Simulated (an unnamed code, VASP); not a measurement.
**Cross-check of Mo12HI between VASP and the unnamed code**

Aim: how closely do two programs agree when they are given the same cell, functional and k mesh? The structure shown is the end of the VASP relaxation below.

Main program and level: unnamed code; plane waves, with VASP 6.6.1 beside it; single point at PBEsol.

### Step 1. The structure

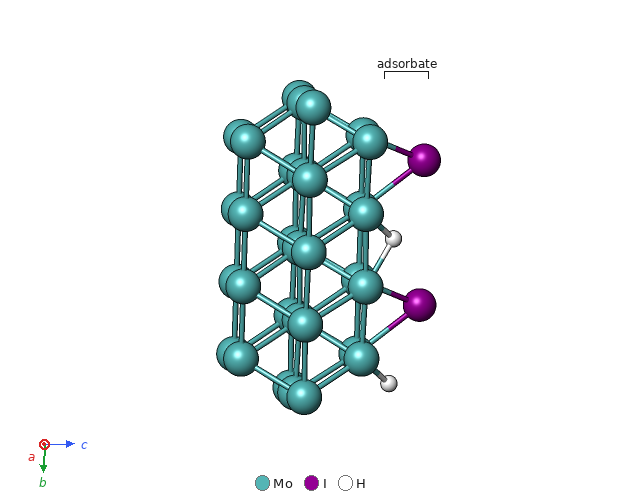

The starting structure, seen from the side, with the c axis across the page (molybdenum teal, iodine purple, hydrogen white). 1×2×1 cells are drawn. Some periodic images of atoms are drawn too.

The cell holds 14 atoms: 12 Mo, 1 I and 1 H. Its edges and angles: a = 5.442 Å, b = 5.442 Å, c = 24.169 Å, α = 90.0°, β = 90.0°, γ = 109.5°. It derives from Mo. HI (upright) over a hollow site of the (1 1 0) slab of Mo, cut from the database cell (so at first; earlier steps may have moved the atoms). Vacuum lies along c.

### Step 2. VASP: relaxation, PBEsol

This run makes the geometry at which the two programs are then compared.

Lines of VASP's logs that name or quote its potential files are left out.

Input file INCAR:

```
SYSTEM = Mo12HI
PREC = Normal
ENCUT = 300
EDIFF = 1E-05
NELM = 120
ISMEAR = 0
SIGMA = 0.1
LREAL = Auto
ALGO = Fast
GGA = PS
NBANDS = 54
LORBIT = 11
LWAVE = .FALSE.
LCHARG = .FALSE.
KPAR = 2
NCORE = 2
IBRION = 2
NSW = 70
ISIF = 2
EDIFFG = -0.05
POTIM = 0.25
MAXMIX = 40
IDIPOL = 3
LDIPOL = .TRUE.
DIPOL = 0.5 0.5 0.43
ISYM = 0
```

Input file POSCAR:

```
Mo12HI
1.0
    5.4421036374      0.0000000000      0.0000000000
   -1.8140345458      5.1308645145      0.0000000000
    0.0000000000      0.0000000000     24.1690590130
Mo I H
12 1 1
Selective dynamics
Direct
    0.2500000000      0.2500000000      0.2991428000  F F F
    0.2500000000      0.7500000000      0.2991428000  F F F
    0.7500000000      0.2500000000      0.2991428000  F F F
    0.7500000000      0.7500000000      0.2991428000  F F F
    0.4962403730      0.5063950691      0.3863982161  T T T
    0.5085041930      0.9913480574      0.3827889665  T T T
    0.9964797948      0.5030890245      0.3845115501  T T T
    0.9932863914      0.0036537024      0.3864566301  T T T
    0.7385564060      0.7617152888      0.4811721669  T T T
    0.7647050374      0.2680586788      0.4778090384  T T T
    0.2320928533      0.7354849844      0.4778842301  T T T
    0.2471535051      0.2528317487      0.4778416612  T T T
    0.9744925029      0.5252539063      0.5720285988  T T T
    0.7322185012      0.7676495264      0.5536843742  T T T
```

Input file KPOINTS:

```
Automatic mesh
0
Gamma
4 4 1
0 0 0
```

The projector-augmented-wave data sets are Mo, I and H (PBE family, release 64).

Launch:

```sh
$ mpirun -np 4 vasp_std
```

Numbers of over 12 decimals in the logs are rounded to 6 here.

The log of the run:

```text
[banner, memory and clock lines left out]
running    4 mpi-ranks, on    1 nodes
 distrk:  each k-point on    2 cores,    2 groups
 distr:  one band on    2 cores,    1 groups

 POSCAR found type information on POSCAR MoI H
 POSCAR found :  3 types and      14 ions
|                                                                             |
|               ----> ADVICE to this user running VASP <----                  |
|                                                                             |
|     You enforced a specific xc type in the INCAR file but a different       |
|     [... a line on the potential file left out ...]
|     I HOPE YOU KNOW WHAT YOU ARE DOING!                                     |
|                                                                             |

 LDA part: xc-table for (Slater+PW92), standard interpolation
 POSCAR, INCAR and KPOINTS ok, starting setup
 FFT: planning ... GRIDC
 FFT: planning ... GRID_SOFT
 FFT: planning ... GRID
 WAVECAR not read
 entering main loop
       N       E                     dE             d eps       ncg     rms          rms(c)
DAV:   1     0.351593216002E+03    0.35159E+03   -0.21656E+04  1080   0.742E+02
DAV:   2    -0.100837935746E+03   -0.45243E+03   -0.43140E+03  1552   0.192E+02
DAV:   3    -0.145060078230E+03   -0.44222E+02   -0.42435E+02  1220   0.640E+01
DAV:   4    -0.148664396555E+03   -0.36043E+01   -0.35250E+01  1872   0.158E+01
DAV:   5    -0.148743477546E+03   -0.79081E-01   -0.78112E-01  1592   0.249E+00    0.506E+01
RMM:   6    -0.140788721384E+03    0.79548E+01   -0.31282E+01  1111   0.153E+01    0.212E+01
RMM:   7    -0.158526504065E+03   -0.17738E+02   -0.48435E+01  1258   0.175E+01    0.222E+01
RMM:   8    -0.154509520384E+03    0.40170E+01   -0.67946E+01  1365   0.172E+01    0.197E+01
RMM:   9    -0.136843559693E+03    0.17666E+02   -0.17616E+01  1191   0.106E+01    0.389E+00
RMM:  10    -0.136904101588E+03   -0.60542E-01   -0.50515E+00  1432   0.514E+00    0.281E+00
RMM:  11    -0.136814264666E+03    0.89837E-01   -0.69228E-01  1340   0.190E+00    0.203E+00
RMM:  12    -0.136798231545E+03    0.16033E-01   -0.49504E-01  1294   0.159E+00    0.143E+00
RMM:  13    -0.136785579985E+03    0.12652E-01   -0.18467E-01  1347   0.103E+00    0.782E-01
RMM:  14    -0.136773885147E+03    0.11695E-01   -0.62118E-02  1290   0.624E-01    0.454E-01
[...]
RMM:  22    -0.136774757142E+03   -0.14113E-03   -0.62240E-05   906   0.194E-02    0.234E-02
RMM:  23    -0.136775079895E+03   -0.32275E-03   -0.12696E-04  1182   0.274E-02    0.137E-02
RMM:  24    -0.136775212132E+03   -0.13224E-03   -0.25860E-05   732   0.143E-02    0.130E-02
RMM:  25    -0.136775273039E+03   -0.60907E-04   -0.98917E-06   675   0.834E-03    0.927E-03
RMM:  26    -0.136775305454E+03   -0.32415E-04   -0.73685E-06   667   0.640E-03    0.493E-03
RMM:  27    -0.136775324076E+03   -0.18621E-04   -0.51436E-06   610   0.514E-03    0.258E-03
RMM:  28    -0.136775347560E+03   -0.23484E-04   -0.62043E-06   660   0.551E-03    0.190E-03
RMM:  29    -0.136775351971E+03   -0.44116E-05   -0.28469E-06   494   0.392E-03
   1 F= -.13677535E+03 E0= -.13674515E+03  d E =-.136775E+03
[... from here on, the cycles between the ionic steps are left out ...]
  34 F= -.13870496E+03 E0= -.13867516E+03  d E =-.381714E-02
  35 F= -.13870999E+03 E0= -.13867981E+03  d E =-.884657E-02
  36 F= -.13871224E+03 E0= -.13868205E+03  d E =-.225845E-02
  37 F= -.13871236E+03 E0= -.13868216E+03  d E =-.237245E-02
  38 F= -.13871392E+03 E0= -.13868390E+03  d E =-.156368E-02
  39 F= -.13871443E+03 E0= -.13868451E+03  d E =-.206878E-02
  40 F= -.13871421E+03 E0= -.13868451E+03  d E =-.184895E-02
  41 F= -.13871454E+03 E0= -.13868471E+03  d E =-.218552E-02
  42 F= -.13871553E+03 E0= -.13868564E+03  d E =-.982628E-03
  43 F= -.13871683E+03 E0= -.13868691E+03  d E =-.228106E-02
  44 F= -.13871683E+03 E0= -.13868691E+03  d E =-.228615E-02
 curvature: -10.66 expect dE=-0.362E-02 dE for cont linesearch -0.114E-04
 trial: gam= 0.50168 g(F)=  0.339E-03 g(S)=  0.000E+00 ort =-0.516E-04 (trialstep = 0.298E+01)
 search vector abs. value=  0.913E-03
 bond charge predicted
       N       E                     dE             d eps       ncg     rms          rms(c)
DAV:   1    -0.138717331786E+03   -0.50236E-03   -0.30421E-01  1080   0.190E+00    0.134E-01
RMM:   2    -0.138717440394E+03   -0.10861E-03   -0.32975E-03  1089   0.202E-01    0.169E-01
RMM:   3    -0.138717390871E+03    0.49523E-04   -0.12753E-03  1227   0.962E-02    0.583E-02
RMM:   4    -0.138717428675E+03   -0.37803E-04   -0.34967E-04  1407   0.459E-02    0.481E-02
RMM:   5    -0.138717419789E+03    0.88861E-05   -0.77803E-05  1076   0.255E-02
  45 F= -.13871742E+03 E0= -.13868736E+03  d E =-.589419E-03
 trial-energy change:   -0.000589  1 .order   -0.000603   -0.000935   -0.000271
 step:   4.1998(harm=  4.1998)  dis= 0.00849  next Energy=  -138.717489 (dE=-0.658E-03)
 reached required accuracy - stopping structural energy minimisation
```

Parts of OUTCAR (step 2):

```text
ion  position               nearest neighbor table
   1  0.250  0.250  0.299-   5 2.64   8 2.64   2 2.72   2 2.72   3 2.72   3 2.72   7 3.05   6 3.06
                             4 3.14   4 3.14
   2  0.250  0.750  0.299-   6 2.56   7 2.59   1 2.72   1 2.72   4 2.72   4 2.72   5 3.03   8 3.10
                             3 3.14   3 3.14
   3  0.750  0.250  0.299-   6 2.56   7 2.59   4 2.72   4 2.72   1 2.72   1 2.72   8 3.03   5 3.10
                             2 3.14   2 3.14
   4  0.750  0.750  0.299-   5 2.63   8 2.63   3 2.72   3 2.72   2 2.72   2 2.72   6 2.95   7 3.01
                             1 3.14   1 3.14
   5  0.496  0.506  0.386-   6 2.62   4 2.63   1 2.64   7 2.71  12 2.72   7 2.73   9 2.77   6 2.83
                             2 3.03   3 3.10  11 3.12   8 3.12  10 3.16   8 3.16
   6  0.509  0.991  0.383-   2 2.56   3 2.56   8 2.62   5 2.62   5 2.83   8 2.83  10 2.84  11 2.84
                             4 2.95   1 3.06   9 3.13   7 3.14   7 3.14  12 3.27
   7  0.996  0.503  0.385-   3 2.59   2 2.59  10 2.69  11 2.69   8 2.71   5 2.71   5 2.73   8 2.73
                             4 3.01   1 3.05   6 3.14   6 3.14  12 3.17   9 3.28
   8  0.993  0.004  0.386-   6 2.62   4 2.63   1 2.64   7 2.71  12 2.72   7 2.73   9 2.77   6 2.83
                             3 3.03   2 3.10  10 3.11   5 3.12  11 3.16   5 3.16
   9  0.739  0.762  0.481-  14 1.75  10 2.71  11 2.71  11 2.74  10 2.74   8 2.77   5 2.77  13 3.04
                             6 3.13  12 3.14  12 3.14   7 3.28
  10  0.765  0.268  0.478-  12 2.65   7 2.69   9 2.71  13 2.72   9 2.74  12 2.79   6 2.84  11 2.94
                             8 3.11   5 3.16  11 3.35
  11  0.232  0.735  0.478-  12 2.66   7 2.69   9 2.71  13 2.72   9 2.74  12 2.79   6 2.84  10 2.94
                             5 3.12   8 3.16  10 3.35
  12  0.247  0.253  0.478-  10 2.65  11 2.66   8 2.72   5 2.72  11 2.79  10 2.79   9 3.14   9 3.14
                             7 3.17   6 3.27  13 3.32
  13  0.974  0.525  0.572-  14 2.20  11 2.72  10 2.72   9 3.04  12 3.32
  14  0.732  0.768  0.554-   9 1.75  13 2.20

 Found     10 irreducible k-points:

   k-points           NKPTS =     10   k-points in BZ     NKDIM =     10   number of bands    NBANDS=     54

   dimension x,y,z NGX =    24 NGY =   24 NGZ =  108
   dimension x,y,z NGXF=    48 NGYF=   48 NGZF=  216

   ENCUT  =  300.0 eV  22.05 Ry    4.70 a.u.   7.69  7.69 34.13*2*pi/ulx,y,z

   NELECT =      80.0000    total number of electrons

 k-points in reciprocal lattice and weights: Automatic mesh
   0.00000000  0.00000000  0.00000000       0.062
   0.25000000  0.00000000  0.00000000       0.125
   0.00000000  0.25000000  0.00000000       0.125
   0.50000000  0.00000000  0.00000000       0.062
   0.00000000  0.50000000  0.00000000       0.062
   0.25000000  0.25000000  0.00000000       0.125
   0.50000000  0.25000000  0.00000000       0.125
   0.25000000  0.50000000  0.00000000       0.125
  -0.25000000  0.25000000  0.00000000       0.125
   0.50000000  0.50000000  0.00000000       0.062

 dipolmoment           0.000000      0.000000     -0.113120 electrons x Angstroem

 average (electrostatic) potential at core
       1 -43.7896       2 -43.7781       3 -43.7779       4 -43.7899       5 -43.9925
       6 -43.9853       7 -43.9865       8 -43.9923       9 -43.8608      10 -43.8829
      11 -43.8833      12 -43.8480      13 -97.7442      14 -37.0491

 E-fermi :  -0.6315

 k-point     1 :       0.0000    0.0000    0.0000
  band No.  band energies     occupation
    ...
     32      -1.7064      2.00000
     33      -1.6591      2.00000
     34      -1.6132      2.00000
     35      -1.0603      2.00000
     36      -0.6243      0.91801
     37      -0.5370      0.18139
     38      -0.0259      0.00000
     39       0.1679      0.00000
     40       0.3492      0.00000
     41       0.6515      0.00000
    ...

 k-point     2 :       0.2500    0.0000    0.0000
  band No.  band energies     occupation
    ...
     34      -1.4360      2.00000
     35      -1.2461      2.00000
     36      -1.1256      2.00000
     37      -0.8924      1.99978
     38      -0.7694      1.94881
     39      -0.5545      0.27596
     40      -0.3844      0.00047
     41      -0.2132      0.00000
     42       0.0252      0.00000
     43       0.3332      0.00000
    ...

 k-point     3 :       0.0000    0.2500    0.0000
  band No.  band energies     occupation
    ...
     34      -1.4360      2.00000
     35      -1.2461      2.00000
     36      -1.1256      2.00000
     37      -0.8924      1.99978
     38      -0.7694      1.94880
     39      -0.5545      0.27578
     40      -0.3844      0.00047
     41      -0.2132      0.00000
     42       0.0252      0.00000
     43       0.3332      0.00000
    ...

  Total      -11.8853573    -13.3439212     -0.5200942     -2.0616522     -0.0308730      0.0472555
  in kB      -28.2166680    -31.6794005     -1.2347400     -4.8945063     -0.0732947      0.1121878
  external PRESSURE =     -20.3769362 kB  Pullay stress =       0.0000000 kB

  energy-cutoff  :      300.00
  volume of cell :      674.87
      direct lattice vectors                 reciprocal lattice vectors
     5.442103637  0.000000000  0.000000000     0.183752473  0.064966310  0.000000000
    -1.814034546  5.130864514  0.000000000     0.000000000  0.194898929  0.000000000
     0.000000000  0.000000000 24.169059013     0.000000000  0.000000000  0.041375214

 POSITION                                       TOTAL-FORCE (eV/Angst)
 -----------------------------------------------------------------------------------
      0.90702      1.28272      7.23000        -0.037576      0.026961     -0.111403
      0.00000      3.84815      7.23000         0.035637      0.027090      0.130372
      3.62807      1.28272      7.23000        -0.013899     -0.042957      0.130918
      2.72105      3.84815      7.23000         0.004727     -0.003079     -0.179408
      1.80972      2.57386      9.34639         0.002241     -0.013990      0.000522
      2.70312      0.01259      9.27073        -0.006631      0.006557     -0.000365
      4.53071      2.56862      9.30471        -0.004599      0.001399      0.012894
      5.43285      0.00139      9.34642         0.011877      0.002684     -0.000183
      2.68392      3.87443     11.41845         0.000471      0.000336     -0.004903
      3.60445      1.32218     11.48178        -0.003927      0.014932     -0.000436
     -0.04522      3.85713     11.48175        -0.014678     -0.001571     -0.000233
      0.96077      1.24467     11.47951        -0.012001      0.009055      0.021698
     -0.40785      2.21237     13.71078         0.017702     -0.012350     -0.009122
      1.34529      4.82098     12.48777         0.020655     -0.015067      0.009650
 -----------------------------------------------------------------------------------
    total drift:                                0.003108     -0.001979     -0.033650

  FREE ENERGIE OF THE ION-ELECTRON SYSTEM (eV)
  ---------------------------------------------------
  free  energy   TOTEN  =      -138.7174197886 eV

  energy  without entropy=     -138.6572945805  energy(sigma->0) =     -138.68735718

 reached required accuracy - stopping structural energy minimisation

 vacuum level on the upper side and lower side of the slab         3.287         4.008

 total charge
# of ion       s       p       d       tot
------------------------------------------
    1        0.512   0.421   4.341   5.274
    2        0.521   0.425   4.358   5.305
    3        0.521   0.425   4.358   5.305
    4        0.512   0.422   4.343   5.276
    5        0.539   0.595   4.440   5.574
    6        0.538   0.603   4.435   5.576
    7        0.538   0.598   4.431   5.566
    8        0.539   0.595   4.440   5.574
    9        0.512   0.467   4.380   5.360
   10        0.471   0.505   4.402   5.378
   11        0.471   0.505   4.402   5.378
   12        0.494   0.465   4.381   5.339
   13        1.507   2.730   0.050   4.287
   14        0.520   0.016   0.000   0.537
--------------------------------------------------
tot          8.196   8.772  52.762  69.730

[... 3 further parts left out ...]
```

[end of part 1 of 2]

[Lines on the potential files, build, host, timing and source positions are cut from VASP's logs without a mark.]

[Logs are printed without paths, hosts, clocks, repeated set-up lines and the standing remarks that a program may print on its own settings, such as how far it seeks lower states.]

[Hosts, paths, dates, database ids (printed as entryN), source tags and the programs' standing remarks are cut or masked in the printed files.]
